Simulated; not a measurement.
**Ti$_{2}$CCl$_{2}$: single-point calculation**

The run: single-point calculation of Ti$_{2}$CCl$_{2}$ (P-3m1, 5 atoms in the cell). Method and program: DFT PBE, scalar-relativistic, plane waves, PAW, no spin polarisation.

The structure derives from a Materials Project entry.

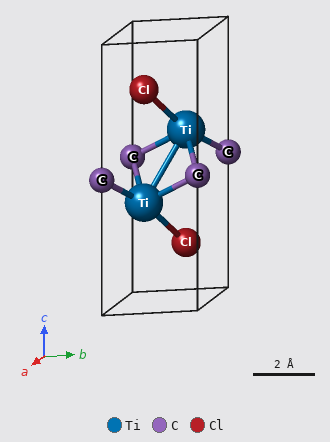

Figure 1. The input geometry (ball-and-stick view of the cell of the calculation, seen slightly off an axis). An atom can appear more than once, as a periodic image. Near neighbours in the periodic cell (some may lie outside the picture): Ti has 3 C at 2.16 Å, 3 Cl at 2.52 Å and 3 Ti at 2.87 Å; C has 6 Ti at 2.16 Å; Cl has 3 Ti at 2.52 Å.

### Key numbers

| quantity | value |
| --- | --- |
| outcome | converged |
| space group (tolerance 0.01 Å) | P-3m1 (164) |
| electrons treated | 42 |
| free energy | −7416.2029 eV |
| Fermi energy | 9.243 eV |
| gap on the k-point mesh | none (metallic) |
| largest force (length of the vector) | 0.043 eV/Å |
| hardware | 2 threads of Intel Xeon @ 2.70GHz, 189 GiB of memory available, shared host |
| wall time | 3 s (CPU time 4.3 s) |
| peak memory | 0.42 GiB |

### Input
```yaml
crystal:
  lattice:
    - [3.2337955393, 0.0, 0.0]
    - [-1.6168977696, 2.8005490877, 0.0]
    - [0.0, 0.0, 9.257028]
  atoms:
    - { symbol: Ti, position: [0.33333333, 0.66666667, 0.617523] }
    - { symbol: Ti, position: [0.66666667, 0.33333333, 0.382477] }
    - { symbol: C, position: [0.0, 0.0, 0.5] }
    - { symbol: Cl, position: [0.33333333, 0.66666667, 0.200252] }
    - { symbol: Cl, position: [0.66666667, 0.33333333, 0.799748] }
basis:
  ecutwfc: 420
  fft_grid_basis: typed
kpoints:
  mp_grid: { grid: [9, 9, 4] }
hamiltonian:
  xc: pbe
  pseudopotentials: { kind: paw }
scf:
  occupations: { method: gaussian, width: 0.05 }
  n_extra_bands: 6
output:
  forces: true
  stress: false
  eigenvalues: true
  bader: false
  write_density: false
  volumetric_format: npy
  band_densities:
    - { e_range: [-0.25, 0.25] }
    - { e_range: [-1.2, 0.0] }
    - { e_range: [0.0, 1.2] }
    - { e_range: [-6.86, -1.97] }
    - { e_range: [-11.3, -10.04] }
    - { e_range: [-17.2, -16.07] }
  dos:
    e_range: [-30, 8]
    de: 0.02
    method: { smearing: { sigma: 0.03, scheme: gaussian } }
    projected: { site_lists: { C: [C], Cl: [Cl], Ti: [Ti] } }
checkpoint:
  read: start.run
  write: ck
  compress: false
  write_wavefunctions: false
  write_every: 100000
```

Command:
```bash
dft run input.yaml --threads 2 --pin off --max-ram 4096MiB --backend cpu --events-out ev --progress --plain --runs-dir out
```

### Output
```
scf.n_extra_bands = 6 over 21 filled bands (N_el = 42.0): the run solves 27 bands
Engine: dft, x86_64-unknown-linux-gnu
Pseudopotentials: kind: paw
Pseudopotential: Ti, paw, valence charge 12, recommended cutoff 420 eV (normal), Ti.paw
Pseudopotential: C, paw, valence charge 4, recommended cutoff 420 eV (normal), C.paw
Pseudopotential: Cl, paw, valence charge 7, recommended cutoff 420 eV (normal), Cl.paw
Functional definition: PBE
  parameter kappa = 0.804
  parameter beta = 0.06672455060314922
  exchange = pbe_x(kappa = kappa, mu = beta*pi^2/3)
  correlation = pbe_c(beta = beta)
Crystal: 5 atoms, lattice volume = 83.835 Å³
Basis set: ecut = 420 eV, 1663 PW (Γ), exchange–correlation on 48×48×128 points (8 copies of the dense FFT grid, shifted against one another)
Bands: 27, of which v1, the nominal top of the filled ones, is band 21 counted from 1 (20 counted from 0)
Symmetry: 12 space group operations
Space group: P-3m1 (ITA 164), of the structure as read, at distance tolerance 4.4e-5 Å
k-points: 43 of 324
Non-local potential: Ti, projectors of the file, l = 0: 3, l = 1: 2, l = 2: 3, l = 3: 1
Non-local potential: C, projectors of the file, l = 0: 2, l = 1: 2, l = 2: 1
Non-local potential: Cl, projectors of the file, l = 0: 2, l = 1: 2, l = 2: 2
PAW form: soft (Blöchl's): semilocal exchange-correlation on the pseudo side does not see the compensation charge
PAW one-centre angular grid: Ti, 590 points (default); XC on 64 Gauss nodes
PAW one-centre angular grid: C, 110 points (default); XC on 64 Gauss nodes
PAW one-centre angular grid: Cl, 110 points (default); XC on 64 Gauss nodes
Initial density: read from a saved state, or passed on in memory by an earlier SCF of this step, an earlier step, the calling program or the single point that the run made first
Stability of the state it starts from, as read at its close in the unpolarized treatment: not read negative (Ritz values of 1 − χ₀K, real part plus size of imaginary part, from 0.97 to 1.4, by its mixing steps under the symmetry group of the SCF that read it)
Initial wavefunctions: pseudopotential atomic-orbital guess
Functional: x = pbe(κ = 0.804, μ = 0.2195149727645171), c = pbe(β = 0.06672455060314922)
iter 1 solved again at ethr=5.38e-8 eV; its pass at ethr=3.10e-3 eV (dr2=2.26e-5 eV) is discarded
SCF iter   1: F=—  HF=-7416.202944 eV  |F-HF|=—  |Δ(HF+E_count)|=         —  Δρ=3.27e-6  dr2=9.76e-9  ethr=5.38e-8  ⟨swp⟩=4.1  Hψ=8846  notcnv=0
preconditioner: auto → LDOS  [insulator: Δε(μ)=0.177 eV  Ē_g=8.174 eV  σ=0.050 eV  W_gap=0.84  n_scr=24 (ndim 8)  ℏωp=20.7 eV  f_vac=0.125  D(μ)=1.10/eV (n_scr^D=4)  ε∞_Penn≈7.4  β→1.0]
SCF iter   2: F=-7416.202944 eV  HF=-7416.202944 eV  |F-HF|=3.34e-8  |Δ(HF+E_count)|=   1.39e-8  Δρ=3.68e-6  dr2=3.46e-8  ethr=2.32e-11  ⟨swp⟩=7.6  Hψ=5102  notcnv=0
SCF 1 converged in 2 iterations: F = -7416.202944 eV  dr2 = 3.46e-8
  greatest PAW one-centre occupation: 0.999 electrons in one spin orbital (limit 2), on the Ti atom at site 1 (counted from 0), in its partial waves of l = 0
SCF converged after 2 iterations
Free energy (F): -7416.202944 eV
Harris-Foulkes:  -7416.202944 eV  (|F-HF|=3.34e-8)
Internal energy: -7416.201568 eV  (E = F + TS)
E sigma→0 (E₀):  -7416.202256 eV
Entropy (-TS):   -0.001376 eV (-0.275 meV/atom)
Fermi energy:    9.242741 eV
--- Per-component energies (eV) ---
  E_band       = -413.064425
  E_kinetic    = 958.225269
  E_local      = -4585.379159  (includes V_loc(G=0)·N_el)
  E_nonlocal   = 96.890922
  E_hartree    = 2004.040862
  E_xc         = -460.148391
  E_vxc        = -551.553933  (∫ρ·V_xc dr)
  E_paw        = -3511.145572  (= ΣΔE_a)
  E_vpaw       = -339.315986  (= ΣTr[D̂ρ^β])
  E_aug_tail   = 0.000439  (compensation charges beyond the density's cutoff)
  E_ewald      = -1918.685938
  E_smearing   = -0.001376  (= −TS)
  E_closure    = -0.000000  (closes the sum)
  Σ components = -7416.202944   (vs F -7416.202944, Δ=0.00e0)
--- Forces (eV/Å), atoms counted from 1 ---
  atom   1  Ti    -0.00000000    -0.00000000    -0.01053499
  atom   2  Ti     0.00000000     0.00000000     0.01053499
  atom   3  C     -0.00000000     0.00000000     0.00000000
  atom   4  Cl    -0.00000000    -0.00000000     0.04284487
  atom   5  Cl     0.00000000     0.00000000    -0.04284487
  max |Σ_I F_I| component: 1.97e-17 eV/Å
--- Band table (eV; the first three rows and the last of 43) ---
  k-point 0: bands = ["-48.1738", "-48.0984", "-24.6653", "-24.3192", "-24.3101", "-24.3101", "-24.2413", "-24.2413", "-7.9259", "-7.8220", "-2.0226", "2.8581", "3.8284", "5.3373", "5.3373", "6.0690", "6.0690", "6.3704", "7.2444", "7.2444", "9.0994", "9.0994", "9.7173", "10.7783", "10.7783", "10.9481", "10.9481"]
  k-point 1: bands = ["-48.1738", "-48.0984", "-24.6653", "-24.3192", "-24.3101", "-24.3101", "-24.2413", "-24.2413", "-7.9111", "-7.8376", "-2.0156", "2.6998", "4.1041", "5.3349", "5.3349", "6.0752", "6.0752", "6.1983", "7.2387", "7.2387", "9.0997", "9.0997", "9.7396", "10.7810", "10.7810", "10.9485", "10.9485"]
  k-point 2: bands = ["-48.1738", "-48.0984", "-24.6653", "-24.3192", "-24.3101", "-24.3101", "-24.2413", "-24.2413", "-7.8759", "-7.8736", "-2.0086", "2.5820", "4.3705", "5.3326", "5.3326", "5.9970", "6.0815", "6.0815", "7.2329", "7.2329", "9.0999", "9.0999", "9.7601", "10.7837", "10.7837", "10.9489", "10.9489"]
  k-point 42: bands = ["-48.1084", "-48.1084", "-24.5606", "-24.5606", "-24.5224", "-24.3471", "-24.3099", "-24.3099", "-6.8525", "-6.8525", "-0.8272", "3.2730", "3.3605", "3.4617", "3.4617", "4.3561", "4.3561", "5.4016", "5.4016", "6.5297", "9.7566", "10.0238", "10.0238", "11.2162", "11.2674", "11.2674", "12.7115"]
--- Band densities, each state counted as filled ---
  window                                       electrons  max residual (eV)  cut levels
  e_range: [-0.25, 0.25]                        0.901235             2.6e-4           0
  e_range: [-1.2, 0]                            1.679012             2.3e-6           0
  e_range: [0, 1.2]                             2.320988             4.5e-4           0
  e_range: [-6.86, -1.97]                      18.000000             2.4e-6           0
  e_range: [-11.3, -10.04]                      2.000000             2.3e-6           0
  e_range: [-17.2, -16.07]                      4.000000             2.3e-6           0
```

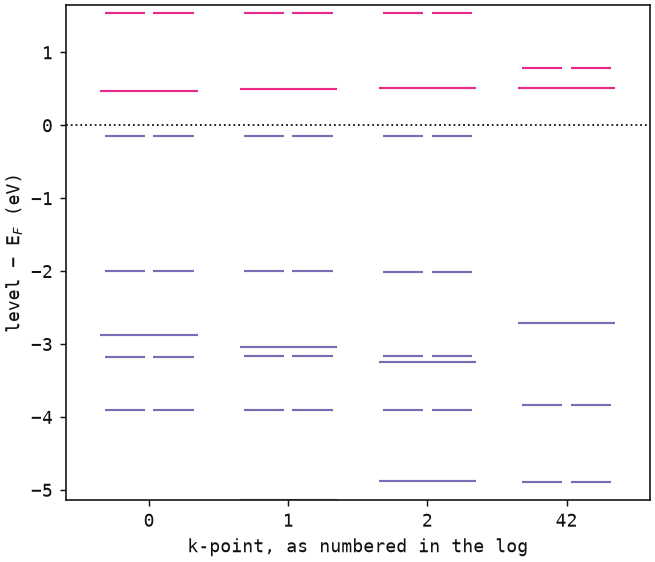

Figure 2. Kohn–Sham levels near the Fermi level (dotted) at the few k-points that the log prints; levels within 0.02 eV of each other stand side by side. The system is metallic on the full mesh.
